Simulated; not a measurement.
# KRu: from a guess to a relaxed structure, part 2 of 4

The task: take a trial cell of KRu to zero force and stress.

DFT PBE, scalar-relativistic, plane waves, PAW. Earlier steps stand in the parts before.

**4. Relaxation on the finer mesh**

The input, input.yaml:

```yaml
crystal:
  lattice:
    - [3.67366116, 0.0, 0.0]
    - [0.0, 3.67366116, 0.0]
    - [0.0, 0.0, 3.67366116]
  atoms:
    - { symbol: K, position: [0.5, 0.5, 0.5] }
    - { symbol: Ru, position: [0.0, 0.0, 0.0], spin: 2.16 }
basis:
  ecutwfc: 420
kpoints:
  mp_grid: { grid: [16, 16, 16] }
hamiltonian:
  xc: pbe
scf:
  occupations: { method: gaussian, width: 0.1 }
output:
  forces: true
  stress: true
  eigenvalues: true
  populations: true
magnetization:
  spin_polarized: true
relax:
  adjacent_minimum: "off"
  f_tol: 0.01
  max_steps: 80
  cell: { stress_tol: 0.05 }
```

Started as:

```bash
$ dft run input.yaml --threads 1 --pin off --max-ram 2048MiB --backend cpu --events-out ev --progress --plain --runs-dir out
```

What it wrote:

```text
Warning: RAYON_NUM_THREADS=1 ignored (pool sized by the plan → 1); use --threads N
Engine: dft, aarch64-unknown-linux-gnu
Pseudopotentials: kind: paw
Pseudopotential: K, paw, valence charge 9, recommended cutoff 420 eV (normal), K.paw
Pseudopotential: Ru, paw, valence charge 16, recommended cutoff 420 eV (normal), Ru.paw
Functional definition: PBE
  parameter kappa = 0.804
  parameter beta = 0.06672455060314922
  exchange = pbe_x(kappa = kappa, mu = beta*pi^2/3)
  correlation = pbe_c(beta = beta)
Crystal: 2 atoms, lattice volume = 49.579 Å³
Basis set: ecut = 420 eV, 949 PW (Γ), exchange–correlation on 50×50×50 points (8 copies of the dense FFT grid, shifted against one another)
Bands: 18, of which v1, the nominal top of the filled ones, is band 13 counted from 1 (12 counted from 0)
Symmetry: 48 space group operations
Space group: Pm-3m (ITA 221), of the structure as read, at distance tolerance 3.7e-5 Å
Magnetic group: BNS 221.92 (UNI 1594), of the structure as read, at distance tolerance 3.7e-5 Å
k-points: 165 of 4096
Non-local potential: K, projectors of the file, l = 0: 3, l = 1: 2, l = 2: 2
Non-local potential: Ru, projectors of the file, l = 0: 3, l = 1: 2, l = 2: 2, l = 3: 1
PAW form: soft (Blöchl's): semilocal exchange-correlation on the pseudo side does not see the compensation charge
PAW one-centre angular grid: K, 110 points (default); XC on 64 Gauss nodes
PAW one-centre angular grid: Ru, 590 points (default); XC on 64 Gauss nodes
Initial density: superposition of atomic densities (chi_scale 0.1, normalization cell, long waves kept (reshape's long-wave potential 0.00 eV rms))
Starting moments: Σ|m| = 2.16 μB on 1 of 2 sites
Initial wavefunctions: pseudopotential atomic-orbital guess
Functional: x = pbe(κ = 0.804, μ = 0.2195149727645171), c = pbe(β = 0.06672455060314922)
SCF iter   1: F=—  HF=-7414.245248 eV  |F-HF|=—  |Δ(HF+E_count)|=         —  Δρ=5.23e-2 (↑5.23e-2 ↓4.77e-2)  dr2=8.11e0  dr2_m=3.53e-2  M=2.148 μB ∫|m|=2.168 μB  β_m=0.30  ethr=3.10e-3  ⟨swp⟩=5.6  Hψ=30538  notcnv=0
Mixer restart at iter 1: flushing history
preconditioner: auto → Kerker (q_TF=auto, 2.434 Å⁻¹)  [metal: Δε(μ)=0.010 eV  Ē_g=10.360 eV  σ=0.100 eV  W_gap=0.06  n_scr=18 (ndim 8)  ℏωp=20.4 eV  f_vac=0.000  D(μ)=3.66/eV (n_scr^D=32)]
spin=Collinear: Kerker preconditioning applied to the charge; magnetization (m = ρ↑ − ρ↓) channel mixes plain (no charge-response kernel on spin).
SCF iter   2: F=—  HF=-7412.985165 eV  |F-HF|=—  |Δ(HF+E_count)|=    1.26e0  Δρ=2.82e-2 (↑2.58e-2 ↓2.82e-2)  dr2=2.68e0  dr2_m=1.77e-2  M=2.147 μB ∫|m|=2.172 μB  β_m=0.47  ethr=3.10e-3  ⟨swp⟩=2.4  Hψ=12415  notcnv=0  defer=223
SCF iter   3: F=—  HF=-7412.314502 eV  |F-HF|=—  |Δ(HF+E_count)|=   6.71e-1  Δρ=9.80e-3 (↑9.80e-3 ↓7.38e-3)  dr2=1.25e-1  dr2_m=4.22e-3  M=2.101 μB ∫|m|=2.140 μB  β_m=0.74  ethr=3.10e-3  ⟨swp⟩=3.4  Hψ=12169  notcnv=0  defer=223
SCF iter   4: F=—  HF=-7412.383869 eV  |F-HF|=—  |Δ(HF+E_count)|=         —  Δρ=2.03e-3 (↑2.03e-3 ↓1.86e-3)  dr2=4.52e-3  dr2_m=2.92e-4  M=2.030 μB ∫|m|=2.081 μB  β_m=0.74  ethr=5.00e-4  ⟨swp⟩=2.2  Hψ=13891  notcnv=0  defer=185
Mixer restart at iter 4: flushing history
SCF iter   5: F=—  HF=-7412.387793 eV  |F-HF|=—  |Δ(HF+E_count)|=   3.92e-3  Δρ=1.64e-3 (↑1.05e-3 ↓1.64e-3)  dr2=3.02e-3  dr2_m=2.13e-4  M=2.010 μB ∫|m|=2.062 μB  β_m=0.87  ethr=1.81e-5  ⟨swp⟩=1.6  Hψ=6211  notcnv=0  defer=184
SCF iter   6: F=—  HF=-7412.390332 eV  |F-HF|=—  |Δ(HF+E_count)|=   2.54e-3  Δρ=7.93e-4 (↑6.34e-4 ↓7.93e-4)  dr2=5.27e-4  dr2_m=9.67e-5  M=1.997 μB ∫|m|=2.051 μB  β_m=0.93  ethr=1.21e-5  ⟨swp⟩=2.0  Hψ=7419  notcnv=0  defer=184
SCF iter   7: F=—  HF=-7412.390514 eV  |F-HF|=—  |Δ(HF+E_count)|=   1.82e-4  Δρ=1.17e-4 (↑1.11e-4 ↓1.17e-4)  dr2=1.68e-5  dr2_m=2.27e-7  M=1.987 μB ∫|m|=2.042 μB  β_m=0.97  ethr=2.11e-6  ⟨swp⟩=2.5  Hψ=8893  notcnv=0  defer=184
SCF iter   8: F=—  HF=-7412.390555 eV  |F-HF|=—  |Δ(HF+E_count)|=   4.13e-5  Δρ=2.97e-5 (↑2.44e-5 ↓2.97e-5)  dr2=7.64e-7  dr2_m=6.10e-8  M=1.989 μB ∫|m|=2.043 μB  β_m=0.98  ethr=6.71e-8  ⟨swp⟩=2.0  Hψ=9999  notcnv=0  defer=184
SCF iter   9: F=—  HF=-7412.390557 eV  |F-HF|=—  |Δ(HF+E_count)|=   1.53e-6  Δρ=4.24e-6 (↑3.79e-6 ↓4.24e-6)  dr2=2.34e-8  dr2_m=3.75e-10  M=1.989 μB ∫|m|=2.044 μB  β_m=0.99  ethr=3.05e-9  ⟨swp⟩=2.5  Hψ=9366  notcnv=0  defer=184
iter 10 did not close the SCF: its close was put off until two iterations running show no level that it waits for move by more than its bar (scf_convergence_deferred on its scf_iter line)
SCF iter  10: F=-7412.390557 eV  HF=-7412.390557 eV  |F-HF|=5.01e-10  |Δ(HF+E_count)|=   2.41e-8  Δρ=1.20e-6 (↑1.20e-6 ↓1.15e-6)  dr2=2.99e-9  dr2_m=1.56e-11  M=1.989 μB ∫|m|=2.044 μB  β_m=1.00  ethr=9.35e-11  ⟨swp⟩=4.4  Hψ=21543  notcnv=0
iter 11 did not close the SCF: its close was put off until two iterations running show no level that it waits for move by more than its bar (scf_convergence_deferred on its scf_iter line)
SCF iter  11: F=-7412.390557 eV  HF=-7412.390557 eV  |F-HF|=5.64e-10  |Δ(HF+E_count)|=   2.27e-9  Δρ=7.72e-7 (↑3.25e-7 ↓7.72e-7)  dr2=7.59e-10  dr2_m=3.97e-11  M=1.989 μB ∫|m|=2.044 μB  β_m=1.00  ethr=1.19e-11  ⟨swp⟩=1.5  Hψ=15828  notcnv=0
SCF iter  12: F=-7412.390557 eV  HF=-7412.390557 eV  |F-HF|=6.64e-11  |Δ(HF+E_count)|=  4.82e-11  Δρ=2.29e-7 (↑1.08e-7 ↓2.29e-7)  dr2=7.98e-11  dr2_m=3.33e-12  M=1.989 μB ∫|m|=2.044 μB  ethr=3.04e-12  ⟨swp⟩=1.0  Hψ=13961  notcnv=0
SCF 1 converged in 12 iterations: F = -7412.390557 eV  dr2 = 7.98e-11
relax step   1: F+E_penalty+E_count = -7412.39055682 eV  Δ(F+E_penalty+E_count) = +0.000e0 eV  max|allowed force component| = 1.206e-29 eV/Å  Δτ_max = 0.0000 Å  P = +1.353 GPa  Ω = 49.579 Å³  (12 SCF iters, dr2 threshold 1.00e-7 eV, accepted)
Crystal: 2 atoms, lattice volume = 51.129 Å³
Basis set: ecut = 420 eV, 1021 PW (Γ), exchange–correlation on 50×50×50 points (8 copies of the dense FFT grid, shifted against one another)
Initial density: handed on by an earlier stage of this run
Starting moments: Σ|m| = 2.16 μB on 1 of 2 sites; this step starts from the density that it was given
Initial wavefunctions: those handed on with the density
iter 1 solved again at ethr=1.03e-5 eV; its pass at ethr=3.10e-3 eV (dr2=2.58e-3 eV) is discarded
SCF iter   1: F=—  HF=-7412.400526 eV  |F-HF|=—  |Δ(HF+E_count)|=         —  Δρ=2.22e-3 (↑2.22e-3 ↓9.45e-4)  dr2=2.76e-3  dr2_m=8.88e-4  M=2.021 μB ∫|m|=2.079 μB  β_m=0.65  ethr=1.03e-5  ⟨swp⟩=2.0  Hψ=34045  notcnv=0
preconditioner: auto → none  [metal: Δε(μ)=0.003 eV  Ē_g=9.954 eV  σ=0.100 eV  W_gap=0.02  n_scr=6 (ndim 8)  ℏωp=20.1 eV  f_vac=0.000  D(μ)=4.65/eV (n_scr^D=56)]
SCF iter   2: F=—  HF=-7412.399808 eV  |F-HF|=—  |Δ(HF+E_count)|=   7.18e-4  Δρ=1.29e-3 (↑7.49e-4 ↓1.29e-3)  dr2=2.12e-3  dr2_m=7.99e-5  M=2.022 μB ∫|m|=2.080 μB  β_m=0.36  ethr=1.03e-5  ⟨swp⟩=2.0  Hψ=9969  notcnv=0
SCF iter   3: F=—  HF=-7412.399556 eV  |F-HF|=—  |Δ(HF+E_count)|=   2.52e-4  Δρ=6.55e-4 (↑5.93e-4 ↓6.55e-4)  dr2=2.97e-5  dr2_m=1.55e-4  M=2.024 μB ∫|m|=2.081 μB  β_m=0.62  ethr=8.48e-6  ⟨swp⟩=2.0  Hψ=7602  notcnv=0
SCF iter   4: F=—  HF=-7412.399796 eV  |F-HF|=—  |Δ(HF+E_count)|=   2.40e-4  Δρ=2.21e-4 (↑6.43e-5 ↓2.21e-4)  dr2=2.83e-5  dr2_m=8.59e-6  M=2.030 μB ∫|m|=2.087 μB  β_m=0.81  ethr=1.19e-7  ⟨swp⟩=2.0  Hψ=10096  notcnv=0
SCF iter   5: F=—  HF=-7412.399936 eV  |F-HF|=—  |Δ(HF+E_count)|=   1.39e-4  Δρ=4.99e-5 (↑4.73e-5 ↓4.99e-5)  dr2=1.44e-6  dr2_m=5.52e-7  M=2.035 μB ∫|m|=2.093 μB  β_m=0.85  ethr=1.13e-7  ⟨swp⟩=2.1  Hψ=10111  notcnv=0
SCF iter   6: F=—  HF=-7412.399940 eV  |F-HF|=—  |Δ(HF+E_count)|=   3.83e-6  Δρ=3.21e-5 (↑1.51e-5 ↓3.21e-5)  dr2=4.52e-7  dr2_m=1.62e-7  M=2.036 μB ∫|m|=2.094 μB  β_m=0.82  ethr=5.75e-9  ⟨swp⟩=2.0  Hψ=10072  notcnv=0
SCF iter   7: F=—  HF=-7412.399940 eV  |F-HF|=—  |Δ(HF+E_count)|=   5.92e-7  Δρ=1.86e-5 (↑5.51e-6 ↓1.86e-5)  dr2=1.52e-7  dr2_m=4.36e-8  M=2.036 μB ∫|m|=2.094 μB  β_m=0.91  ethr=1.81e-9  ⟨swp⟩=2.0  Hψ=8955  notcnv=0
SCF iter   8: F=-7412.399940 eV  HF=-7412.399940 eV  |F-HF|=8.58e-8  |Δ(HF+E_count)|=   2.04e-7  Δρ=8.14e-6 (↑3.17e-6 ↓8.14e-6)  dr2=1.04e-7  dr2_m=3.96e-9  M=2.036 μB ∫|m|=2.094 μB  ethr=6.07e-10  ⟨swp⟩=2.1  Hψ=21679  notcnv=0
SCF 2 converged in 8 iterations: F = -7412.399940 eV  dr2 = 1.04e-7
relax step   2: F+E_penalty+E_count = -7412.39994040 eV  Δ(F+E_penalty+E_count) = -9.384e-3 eV  max|allowed force component| = 1.627e-30 eV/Å  Δτ_max = 0.0000 Å  P = +0.638 GPa  Ω = 51.129 Å³  energy of the carried Pulay correction = -1.891e-4 eV  (8 SCF iters, dr2 threshold 2.00e-7 eV, accepted)
Crystal: 2 atoms, lattice volume = 52.596 Å³
iter 1 solved again at ethr=8.83e-6 eV; its pass at ethr=3.10e-3 eV (dr2=2.21e-3 eV) is discarded
SCF iter   1: F=—  HF=-7412.403353 eV  |F-HF|=—  |Δ(HF+E_count)|=         —  Δρ=1.94e-3 (↑1.94e-3 ↓8.28e-4)  dr2=2.32e-3  dr2_m=6.73e-4  M=2.062 μB ∫|m|=2.124 μB  β_m=0.65  ethr=8.83e-6  ⟨swp⟩=2.0  Hψ=34129  notcnv=0
preconditioner: auto → none  [metal: Δε(μ)=0.001 eV  Ē_g=9.892 eV  σ=0.100 eV  W_gap=0.01  n_scr=6 (ndim 8)  ℏωp=19.8 eV  f_vac=0.000  D(μ)=4.76/eV (n_scr^D=56)]
SCF iter   2: F=—  HF=-7412.402803 eV  |F-HF|=—  |Δ(HF+E_count)|=   5.50e-4  Δρ=1.11e-3 (↑6.82e-4 ↓1.11e-3)  dr2=1.70e-3  dr2_m=5.32e-5  M=2.062 μB ∫|m|=2.124 μB  β_m=0.36  ethr=8.83e-6  ⟨swp⟩=2.0  Hψ=9899  notcnv=0
SCF iter   3: F=—  HF=-7412.402560 eV  |F-HF|=—  |Δ(HF+E_count)|=   2.43e-4  Δρ=5.55e-4 (↑4.98e-4 ↓5.55e-4)  dr2=2.52e-5  dr2_m=1.11e-4  M=2.063 μB ∫|m|=2.125 μB  β_m=0.61  ethr=6.80e-6  ⟨swp⟩=2.0  Hψ=7633  notcnv=0
SCF iter   4: F=—  HF=-7412.402703 eV  |F-HF|=—  |Δ(HF+E_count)|=   1.43e-4  Δρ=1.65e-4 (↑5.12e-5 ↓1.65e-4)  dr2=1.49e-5  dr2_m=5.26e-6  M=2.066 μB ∫|m|=2.128 μB  β_m=0.80  ethr=1.01e-7  ⟨swp⟩=2.0  Hψ=10095  notcnv=0
SCF iter   5: F=—  HF=-7412.402776 eV  |F-HF|=—  |Δ(HF+E_count)|=   7.36e-5  Δρ=4.05e-5 (↑3.44e-5 ↓4.05e-5)  dr2=9.46e-7  dr2_m=4.00e-7  M=2.069 μB ∫|m|=2.132 μB  β_m=0.84  ethr=5.97e-8  ⟨swp⟩=2.0  Hψ=10061  notcnv=0
SCF iter   6: F=—  HF=-7412.402782 eV  |F-HF|=—  |Δ(HF+E_count)|=   6.04e-6  Δρ=2.47e-5 (↑1.13e-5 ↓2.47e-5)  dr2=2.28e-7  dr2_m=1.08e-7  M=2.070 μB ∫|m|=2.133 μB  β_m=0.86  ethr=3.78e-9  ⟨swp⟩=2.5  Hψ=11305  notcnv=0
SCF iter   7: F=—  HF=-7412.402783 eV  |F-HF|=—  |Δ(HF+E_count)|=   6.21e-7  Δρ=1.33e-5 (↑4.34e-6 ↓1.33e-5)  dr2=6.89e-8  dr2_m=2.24e-8  M=2.070 μB ∫|m|=2.133 μB  β_m=0.93  ethr=9.11e-10  ⟨swp⟩=2.0  Hψ=9854  notcnv=0
SCF iter   8: F=-7412.402783 eV  HF=-7412.402783 eV  |F-HF|=1.33e-7  |Δ(HF+E_count)|=   7.62e-8  Δρ=9.67e-6 (↑3.92e-6 ↓9.67e-6)  dr2=1.59e-7  dr2_m=5.31e-9  M=2.070 μB ∫|m|=2.133 μB  ethr=2.76e-10  ⟨swp⟩=2.0  Hψ=20599  notcnv=0
SCF 3 converged in 8 iterations: F = -7412.402783 eV  dr2 = 1.59e-7
relax step   3: F+E_penalty+E_count = -7412.40278304 eV  Δ(F+E_penalty+E_count) = -2.843e-3 eV  max|allowed force component| = 5.785e-30 eV/Å  Δτ_max = 0.0000 Å  P = +0.032 GPa  Ω = 52.596 Å³  energy of the carried Pulay correction = -3.627e-4 eV  (8 SCF iters, dr2 threshold 2.00e-7 eV, accepted)
Basis set: ecut = 420 eV, 1021 PW (Γ), exchange–correlation on 54×54×54 points (8 copies of the dense FFT grid, shifted against one another)
Initial wavefunctions: pseudopotential atomic-orbital guess (no wavefunctions were taken with the density)
iter 1 solved again at ethr=1.30e-7 eV; its pass at ethr=3.10e-3 eV (dr2=3.24e-5 eV) is discarded
SCF iter   1: F=—  HF=-7412.403047 eV  |F-HF|=—  |Δ(HF+E_count)|=         —  Δρ=6.32e-5 (↑6.32e-5 ↓5.09e-5)  dr2=4.65e-7  dr2_m=1.29e-7  M=2.070 μB ∫|m|=2.133 μB  β_m=0.65  ethr=1.30e-7  ⟨swp⟩=3.0  Hψ=46956  notcnv=0
preconditioner: auto → none  [metal: Δε(μ)=0.003 eV  Ē_g=9.895 eV  σ=0.100 eV  W_gap=0.02  n_scr=6 (ndim 8)  ℏωp=19.8 eV  f_vac=0.000  D(μ)=4.72/eV (n_scr^D=56)]
SCF iter   2: F=—  HF=-7412.403087 eV  |F-HF|=—  |Δ(HF+E_count)|=   4.07e-5  Δρ=2.17e-5 (↑2.17e-5 ↓1.84e-5)  dr2=8.29e-8  dr2_m=2.09e-8  M=2.070 μB ∫|m|=2.133 μB  β_m=0.62  ethr=1.86e-9  ⟨swp⟩=2.8  Hψ=10001  notcnv=0
SCF iter   3: F=—  HF=-7412.403093 eV  |F-HF|=—  |Δ(HF+E_count)|=   5.51e-6  Δρ=6.30e-6 (↑6.30e-6 ↓4.12e-6)  dr2=4.73e-8  dr2_m=2.45e-9  M=2.070 μB ∫|m|=2.133 μB  β_m=0.51  ethr=3.31e-10  ⟨swp⟩=2.4  Hψ=9632  notcnv=0
SCF iter   4: F=—  HF=-7412.403093 eV  |F-HF|=—  |Δ(HF+E_count)|=   8.57e-8  Δρ=2.05e-6 (↑1.05e-6 ↓2.05e-6)  dr2=5.89e-10  dr2_m=7.48e-10  M=2.070 μB ∫|m|=2.133 μB  β_m=0.74  ethr=1.89e-10  ⟨swp⟩=2.3  Hψ=8468  notcnv=0
SCF iter   5: F=—  HF=-7412.403093 eV  |F-HF|=—  |Δ(HF+E_count)|=   2.53e-7  Δρ=1.20e-6 (↑3.10e-7 ↓1.20e-6)  dr2=6.55e-10  dr2_m=2.10e-10  M=2.070 μB ∫|m|=2.133 μB  β_m=0.87  ethr=2.36e-12  ⟨swp⟩=2.0  Hψ=10076  notcnv=0
SCF iter   6: F=—  HF=-7412.403093 eV  |F-HF|=—  |Δ(HF+E_count)|=   2.18e-9  Δρ=6.06e-7 (↑2.00e-7 ↓6.06e-7)  dr2=1.02e-10  dr2_m=7.10e-11  M=2.070 μB ∫|m|=2.133 μB  β_m=0.94  ethr=2.36e-12  ⟨swp⟩=2.0  Hψ=9858  notcnv=0
SCF iter   7: F=—  HF=-7412.403093 eV  |F-HF|=—  |Δ(HF+E_count)|=  5.20e-10  Δρ=1.56e-7 (↑8.36e-8 ↓1.56e-7)  dr2=1.49e-11  dr2_m=3.13e-12  M=2.070 μB ∫|m|=2.133 μB  β_m=0.97  ethr=1.00e-12  ⟨swp⟩=2.0  Hψ=10263  notcnv=0
SCF iter   8: F=-7412.403093 eV  HF=-7412.403093 eV  |F-HF|=0.00e0  |Δ(HF+E_count)|=  3.27e-11  Δρ=1.46e-8 (↑5.80e-9 ↓1.46e-8)  dr2=3.61e-14  dr2_m=4.34e-14  M=2.070 μB ∫|m|=2.133 μB  ethr=1.00e-12  ⟨swp⟩=4.0  Hψ=25768  notcnv=0
SCF 4 converged in 8 iterations: F = -7412.403093 eV  dr2 = 3.61e-14
relax step   4: F+E_penalty+E_count = -7412.40309331 eV  Δ(F+E_penalty+E_count) = -3.103e-4 eV  max|allowed force component| = 4.404e-30 eV/Å  Δτ_max = 0.0000 Å  P = +0.029 GPa  Ω = 52.596 Å³  stress off target by 2.89e-2 GPa  SCF on the basis re-selected at this cell (its energy is not comparable with the rows above)  (8 SCF iters)
basis re-selected at this cell: Δ(F+E_penalty+E_count) = -3.103e-4 eV, ΔP = -0.003 GPa vs the last step (what re-selecting the basis moved, of the pressure what is left beyond the Pulay correction that the steps carried, after the strain that the cell walked since its last selection, with what the two solves' SCF thresholds leave and, on support functions, any second-order correction that the steps lacked; it is no measure of the basis error at this ecutwfc). The dense FFT grid was sized anew with the basis: this SCF ran on 27×27×27 points, the steps before it on 25×25×25, so part of this shift can come from that change (see relax.cell in the input reference). This SCF's stress stands 2.89e-2 GPa from its target on what of the cell is left free (relax.cell.stress_tol is 5.00e-2 GPa) and its largest allowed force component is 4.40e-30 eV/Å (relax.f_tol is 1.00e-2 eV/Å): within both
SCF converged after 8 iterations
Magnetization: 2.0699 μB (13.5350 up, 11.4650 down)
Absolute magnetization: 2.1334 μB (∫|ρ↑−ρ↓|, with the PAW one-centre terms)
Spin contamination: 0.0335 ħ² per cell (⟨S²⟩ above its minimum at these occupations)
Per-site moments (μB) at R_I (Å): [(-0.0027476274868172587, 1.3384605370454836), (2.0027086227485866, 1.3384605370454836)]
Free energy (F): -7412.403093 eV
Harris-Foulkes:  -7412.403093 eV  (|F-HF|=0.00e0)
Internal energy: -7412.379515 eV  (E = F + TS)
E sigma→0 (E₀):  -7412.391304 eV
Entropy (-TS):   -0.023578 eV (-11.789 meV/atom)
Fermi energy:    8.454282 eV
--- Per-component energies (eV) ---
  E_band       = -332.171194
  E_kinetic    = 770.033278
  E_local      = -2582.190585  (includes V_loc(G=0)·N_el)
  E_nonlocal   = 363.451745
  E_hartree    = 885.566116
  E_xc         = -322.148290
  E_vxc        = -399.109722  (∫ρ·V_xc dr)
  E_paw        = -4245.867596  (= ΣΔE_a)
  E_vpaw       = -255.487962  (= ΣTr[D̂ρ^β])
  E_aug_tail   = -0.000189  (compensation charges beyond the density's cutoff)
  E_ewald      = -2281.223994
  E_smearing   = -0.023578  (= −TS)
  E_closure    = 0.000000  (closes the sum)
  Σ components = -7412.403093   (vs F -7412.403093, Δ=0.00e0)
--- Forces (eV/Å), atoms counted from 1 ---
  atom   1  K      0.00000000     0.00000000    -0.00000000
  atom   2  Ru     0.00000000    -0.00000000     0.00000000
  max |Σ_I F_I| component: 8.02e-30 eV/Å
--- Stress (GPa, compression-positive) ---
        0.028912       0.000000       0.000000
        0.000000       0.028912       0.000000
        0.000000       0.000000       0.028912
  P = ⅓ Tr σ = 0.0289 GPa (0.289 kbar)
--- Band table (eV; the first three rows and the last of 330) ---
  k-point 0 ↑: bands = ["-63.8378", "-33.9153", "-33.9153", "-33.9153", "-21.3432", "-4.7616", "-4.7616", "-4.7616", "4.9244", "6.3199", "6.3199", "7.3476", "7.3476", "7.3476", "14.1586", "14.1586", "16.2248", "16.2248"]
  k-point 1 ↑: bands = ["-63.8378", "-33.9158", "-33.9153", "-33.9153", "-21.3421", "-4.7780", "-4.7607", "-4.7607", "4.9820", "6.3297", "6.3480", "7.3392", "7.3392", "7.3509", "14.0469", "14.1348", "16.0609", "16.0609"]
  k-point 2 ↑: bands = ["-63.8377", "-33.9172", "-33.9152", "-33.9152", "-21.3389", "-4.8242", "-4.7584", "-4.7584", "5.1510", "6.3577", "6.4308", "7.3154", "7.3154", "7.3603", "13.6749", "14.0665", "15.7118", "15.7118"]
  k-point 164 ↓: bands = ["-62.5142", "-32.5171", "-32.5171", "-32.5171", "-21.2635", "-5.0450", "-5.0450", "-5.0450", "8.1201", "8.1201", "8.1201", "9.2173", "9.2173", "10.6844", "10.6844", "10.6844", "13.5127", "17.7774"]
--- Relaxed structure (3 steps of the walk, 3 accepted, 1 SCFs on fresh bases) ---
  F+E_penalty+E_count = -7412.40309331 eV   max|allowed force component| = 4.404e-30 eV/Å   (the final SCF, on the basis selected at the relaxed cell)
  cell:  # Å, volume = 52.5960 Å³
    - [3.746717824789823, 2.279017100858229e-33, 3.209883240645393e-34]
    - [1.2518544638517033e-33, 3.746717824789823, -5.135813185032629e-34]
    - [-3.209883240645393e-34, -5.135813185032629e-34, 3.7467178247898234]
  atoms:
    - { symbol: K, position: [0.5, 0.5, 0.49999999999999994] }
    - { symbol: Ru, position: [-1.9659508530354756e-35, 2.1843898368738493e-36, -2.1843898367149134e-36] }
--- Löwdin populations: 2 sites ---
  site symbol       q [e]    m [muB]
     0      K      8.4986    -0.0074
     1     Ru     16.3557     2.1045
  spilling = 0.005830 (of n_electrons = 25.000000)
```

Wall time 79 s (1 thread of Arm Neoverse V2, shared host); peak memory 0.57 GiB.

The steps of the relaxation:

```
step  energy from step 1 (eV/cell)  largest force component (eV/Å)  pressure (GPa)  volume (Å³)
   1                        0.0000                          0.0000            1.35        49.58
   2                       -0.0094                          0.0000            0.64        51.13
   3                       -0.0122                          0.0000            0.03        52.60
   4                       -0.0125                          0.0000            0.03        52.60
```

Step 1 is the start. Step 4 repeats the geometry before it on a plane-wave basis chosen anew for that cell, so its energy need not be comparable with the rows above.

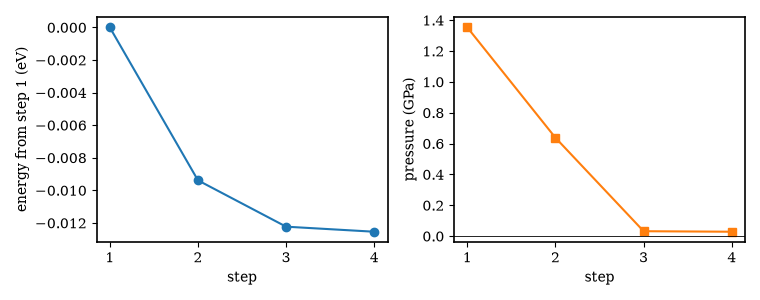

Energy and pressure along the relaxation.

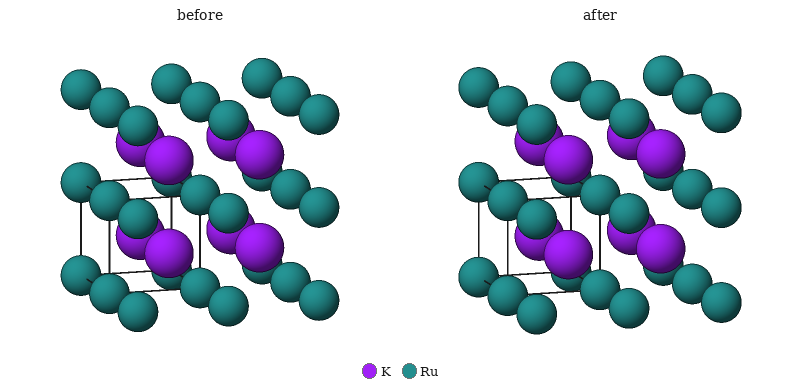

Before and after, at one scale. The change is too small to see at this scale.

|  | before | after | change |
| --- | --- | --- | --- |
| a (Å) | 3.674 | 3.747 | +2.0 % |
| b (Å) | 3.674 | 3.747 | +2.0 % |
| c (Å) | 3.674 | 3.747 | +2.0 % |
| volume (Å³/atom) | 24.79 | 26.30 | +6.1 % |
| shortest distance (Å) | 3.181 | 3.245 | +2.0 % |
| space group (0.01 Å) | Pm-3m | Pm-3m | same |

Forces and stress were held to the start's 48 operations: a distortion of lower symmetry was not tested.

Per atom:

```tsv
atom	moment in the atom's sphere (μB)	Löwdin electrons
K1	0.00	8.50
Ru2	2.00	16.36
```

[end of part 2 of 4]
